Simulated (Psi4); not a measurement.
**C2H8Si (dimethylsilane) at B3LYP/6-31G(d) (spherical functions)**

Aim: the vertical ionisation energy of C2H8Si (dimethylsilane) at B3LYP/6-31G* (spherical functions), from 2 runs. The job is set up through a Python script.

Program for the calculation: Psi4 1.11.

**The experiment to reproduce.**

From NIST CCCBDB, for the gas: dipole moment 0.75 D.

The results are compared with them further down.

## 1. The structure to begin with

The species is C2H8Si (11 atoms), meant as a singlet with charge 0. As SMILES, `C[SiH2]C`. The shape is that of a PBE0-D4/def2-TZVP optimisation.

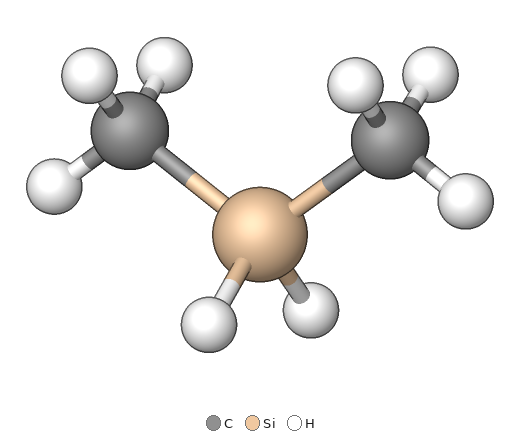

The structure, seen from a chosen angle (carbon grey, silicon light orange, hydrogen white).

## 2. Energy and forces at B3LYP/6-31G(d) (spherical functions)

run.py

```python
import psi4

psi4.set_memory(1600000000)
psi4.set_num_threads(1)
psi4.core.set_output_file('psi4.out', False)

molecule = psi4.geometry("""
0 1
C     -1.050200     0.967200    -0.661200
Si    -0.309200    -0.653200    -0.087600
C      1.346600    -0.392300     0.745700
H     -2.015800     0.806900    -1.146100
H     -0.391700     1.464600    -1.377800
H     -1.204900     1.644900     0.182100
H     -0.139900    -1.564200    -1.256100
H     -1.245100    -1.319300     0.863300
H      2.058200     0.075200     0.060400
H      1.772600    -1.342000     1.077400
H      1.244800     0.255200     1.620300
symmetry c1
no_reorient
no_com
""")

options = {'puream': True, 'e_convergence': 1e-09, 'd_convergence': 1e-08, 'scf_type': 'pk', 'dft_radial_points': 99, 'dft_spherical_points': 590}
psi4.set_options(options)

e_tot, wfn = psi4.gradient('b3lyp/6-31G*', return_wfn=True)
psi4.oeprop(wfn, 'DIPOLE', 'LOWDIN_CHARGES', 'QUADRUPOLE', title='B3LYP')
print('gradient / Eh bohr^-1')
print(e_tot.np.round(6))
print(f'energy = {wfn.energy():.10f} Eh')
for k, v in sorted(psi4.core.scalar_variables().items()):
    print(f'{k:45s} {v:18.10f}')
```

Run with:

```sh
python run.py
```

psi4.out:

```text
[...]
  Running in c1 symmetry.
[...]
  Nuclear repulsion =  114.158504220796615
[...]
  Multiplicity = 1
[...]
  Nalpha       = 17
  Nbeta        = 17
[...]
    Number of basis functions: 62
[...]
   @RKS iter   1:  -370.16851985708712   -2.96141e-01   1.33698e-02 DIIS/ADIIS
[...]
   @RKS iter  10:  -370.53438973814053   -7.44649e-12   5.00588e-09 DIIS
[...]
    Orbital Energies [Eh]
    ---------------------
    Doubly Occupied:
       1A    -66.099131     2A    -10.155781     3A    -10.155762
       4A     -5.260561     5A     -3.618752     6A     -3.618373
       7A     -3.617900     8A     -0.706340     9A     -0.681220
      10A     -0.493187    11A     -0.415415    12A     -0.411413
      13A     -0.394281    14A     -0.394067    15A     -0.318465
      16A     -0.313944    17A     -0.308311
[...]
  @RKS Final Energy:  -370.53438973814053
   => Energetics <=
    Nuclear Repulsion Energy =            114.1585042207966154
    One-Electron Energy =                -735.3604507026931287
    Two-Electron Energy =                 278.7767763238837802
    DFT Exchange-Correlation Energy =     -28.1092195801278315
    Empirical Dispersion Energy =           0.0000000000000000
    VV10 Nonlocal Energy =                  0.0000000000000000
    Total Energy =                       -370.5343897381405327
[...]
  -Total Gradient:
     Atom            X                  Y                   Z
    ------   -----------------  -----------------  -----------------
       1        0.001431267088    -0.002302220293     0.001066285888
       2        0.002672390468     0.005586517038     0.000764779532
       3       -0.002604219279     0.000007603677    -0.001351053840
       4        0.002125127742    -0.000402865412     0.001150606297
       5       -0.000859557935    -0.001571357197     0.001513895177
       6        0.000596852000    -0.001923899996    -0.001295995350
       7        0.000122292545     0.000632765597     0.000413960036
       8        0.000476690126     0.000566520593    -0.000257607516
       9       -0.001960081534    -0.000939472923     0.000861599049
      10       -0.001483467638     0.001601560810    -0.000960517434
      11       -0.000520010009    -0.001260721998    -0.001906724978
[...]
 Multipole Moments:
 ------------------------------------------------------------------------------------
     Multipole            Electronic (a.u.)      Nuclear  (a.u.)        Total (a.u.)
 ------------------------------------------------------------------------------------
 L = 1.  Multiply by 2.5417464519 to convert [e a0] to [Debye]
 Dipole X            :          4.8138500           -4.6717809            0.1420691
 Dipole Y            :         11.0151098          -10.7224950            0.2926148
 Dipole Z            :          1.3553715           -1.3150604            0.0403111
 Magnitude           :                                                    0.3277683
 L = 2.  Multiply by 1.3450342976 to convert [e a0^2] to [Debye ang]
 Quadrupole XX       :       -146.3170714          124.9955116          -21.3215598
 Quadrupole XY       :         37.5538916          -38.0805355           -0.5266439
[...]
```

Standard output:

```text
gradient / Eh bohr^-1
[[ 1.431e-03 -2.302e-03  1.066e-03]
 [ 2.672e-03  5.587e-03  7.650e-04]
 [-2.604e-03  8.000e-06 -1.351e-03]
 [ 2.125e-03 -4.030e-04  1.151e-03]
 [-8.600e-04 -1.571e-03  1.514e-03]
 [ 5.970e-04 -1.924e-03 -1.296e-03]
 [ 1.220e-04  6.330e-04  4.140e-04]
 [ 4.770e-04  5.670e-04 -2.580e-04]
 [-1.960e-03 -9.390e-04  8.620e-04]
 [-1.483e-03  1.602e-03 -9.610e-04]
 [-5.200e-04 -1.261e-03 -1.907e-03]]
energy = -370.5343897381 Eh
CURRENT ENERGY                                   -370.5343897381
CURRENT REFERENCE ENERGY                         -370.5343897381
DD SOLVATION ENERGY                                 0.0000000000
DFT FUNCTIONAL TOTAL ENERGY                      -370.5343897381
DFT TOTAL ENERGY                                 -370.5343897381
DFT VV10 ENERGY                                     0.0000000000
DFT XC ENERGY                                     -28.1092195801
GRID ELECTRONS ALPHA                               17.0000005445
GRID ELECTRONS BETA                                17.0000005445
GRID ELECTRONS TOTAL                               34.0000010891
NUCLEAR REPULSION ENERGY                          114.1585042208
ONE-ELECTRON ENERGY                              -735.3604507027
PCM POLARIZATION ENERGY                             0.0000000000
PE ENERGY                                           0.0000000000
SCF ITERATION ENERGY                             -370.5343897381
SCF ITERATIONS                                     10.0000000000
SCF TOTAL ENERGY                                 -370.5343897381
TWO-ELECTRON ENERGY                               278.7767763239
XC GRID RADIAL POINTS                              99.0000000000
XC GRID SPHERICAL POINTS                          590.0000000000
XC GRID TOTAL POINTS                           608272.0000000000
```

Run time: 11 s. Hardware: 1 thread of AMD EPYC 9R45 (Zen 5), shared host; peak memory 1.2 GiB.

## 3. The doublet cation at the same level

calc.py

```python
import psi4

psi4.set_memory(1600000000)
psi4.set_num_threads(1)
psi4.core.set_output_file('psi4.out', False)

geom = psi4.geometry("""
1 2
C     -1.98459038     1.82774311    -1.24948691
Si    -0.58430332    -1.23436910    -0.16554001
C      2.54470520    -0.74133956     1.40916877
H     -3.80930992     1.52482001    -2.16581511
H     -0.74020572     2.76769288    -2.60366465
H     -2.27693101     3.10841050     0.34411913
H     -0.26437268    -2.95590960    -2.37368499
H     -2.35289800    -2.49311568     1.63140056
H      3.88943431     0.14210740     0.11413946
H      3.34972853    -2.53601246     2.03599093
H      2.35233108     0.48225811     3.06192324
units au
symmetry c1
no_reorient
no_com
""")

options = {'reference': 'uks', 'puream': True, 'e_convergence': 1e-09, 'd_convergence': 1e-08, 'scf_type': 'pk', 'dft_radial_points': 99, 'dft_spherical_points': 590, 'maxiter': 200}
psi4.set_options(options)

result = psi4.gradient('b3lyp/6-31G*')
print('gradient / Eh bohr^-1')
print(result.np.round(6))
```

Run with:

```sh
python calc.py
```

psi4.out (excerpt; [...] marks lines left out):

```text
[...]
  Running in c1 symmetry.
[...]
  Nuclear repulsion =  114.158504277764436
[...]
  Multiplicity = 2
[...]
  Nalpha       = 17
  Nbeta        = 16
[...]
    Number of basis functions: 62
[...]
   @UKS iter   1:  -369.77607482752825    9.63038e-02   1.29783e-02 DIIS/ADIIS
[...]
   @UKS iter  22:  -370.13599823278628   -3.46745e-12   4.99048e-09 DIIS
[...]
   @S^2 Observed:                7.558930648E-01
[...]
  @UKS Final Energy:  -370.13599823278628
   => Energetics <=
    Nuclear Repulsion Energy =            114.1585042777644361
    One-Electron Energy =                -726.7144967039746462
    Two-Electron Energy =                 270.2566138664385562
    DFT Exchange-Correlation Energy =     -27.8366196730146100
    Empirical Dispersion Energy =           0.0000000000000000
    VV10 Nonlocal Energy =                  0.0000000000000000
    Total Energy =                       -370.1359982327862781
[...]
 Multipole Moments:
[...]
  -Total Gradient:
     Atom            X                  Y                   Z
    ------   -----------------  -----------------  -----------------
       1       -0.004270768401    -0.069295625224     0.005845367318
       2        0.037843154649     0.077742890187     0.010769389547
       3       -0.050528608961    -0.043062226966    -0.021378020962
       4        0.006030624673     0.025153975622     0.000234662982
       5       -0.006112455640     0.003119843890     0.000265084965
       6       -0.003011508375     0.002404797931    -0.005713213465
       7       -0.001359864422    -0.005623285425    -0.003122219832
       8       -0.003843769696    -0.005057153637     0.001624686196
       9        0.003184729582    -0.002140564593     0.005727743313
      10        0.015786308077     0.019578718123     0.005969165754
      11        0.006279504637    -0.002826810301    -0.000223401267
[...]
```

The script printed:

```text
gradient / Eh bohr^-1
[[-0.004271 -0.069296  0.005845]
 [ 0.037843  0.077743  0.010769]
 [-0.050529 -0.043062 -0.021378]
 [ 0.006031  0.025154  0.000235]
 [-0.006112  0.00312   0.000265]
 [-0.003012  0.002405 -0.005713]
 [-0.00136  -0.005623 -0.003122]
 [-0.003844 -0.005057  0.001625]
 [ 0.003185 -0.002141  0.005728]
 [ 0.015786  0.019579  0.005969]
 [ 0.00628  -0.002827 -0.000223]]
```

Run time: 30 s. Hardware: 1 thread of AMD EPYC 9R45 (Zen 5), shared host; peak memory 1.3 GiB.

## 4. Results

At B3LYP/6-31G* (spherical functions):

```
                                          quantity          value
                      singlet C2H8Si: total energy  -370.53439 Eh
                     singlet C2H8Si: dipole moment         0.83 D
                       singlet C2H8Si: HOMO energy       -8.39 eV
                       singlet C2H8Si: LUMO energy        1.60 eV
                     singlet C2H8Si: HOMO–LUMO gap        9.99 eV
          singlet C2H8Si: largest force on an atom     0.321 eV/Å
                      doublet cation: total energy  -370.13600 Eh
doublet cation: HOMO energy (highest over α and β)      -14.59 eV
 doublet cation: LUMO energy (lowest over α and β)      -13.28 eV
                              doublet cation: ⟨S²⟩          0.756
          doublet cation: largest force on an atom     4.481 eV/Å
vertical ionisation energy (to the doublet cation)      10.841 eV
```

What this shows: Removing an electron at fixed nuclei costs 10.84 eV (250 kcal/mol). The largest force (singlet C2H8Si) is 0.32 eV/Å: the shape isn't a stationary point for this species at this level. −ε(HOMO) before ionisation, 8.39 eV, is 2.45 eV below this ionisation energy. At B3LYP/6-31G*: Experiment gives 0.75 D for the dipole moment (NIST CCCBDB), so the computed value is 0.08 D (11 %) too high.
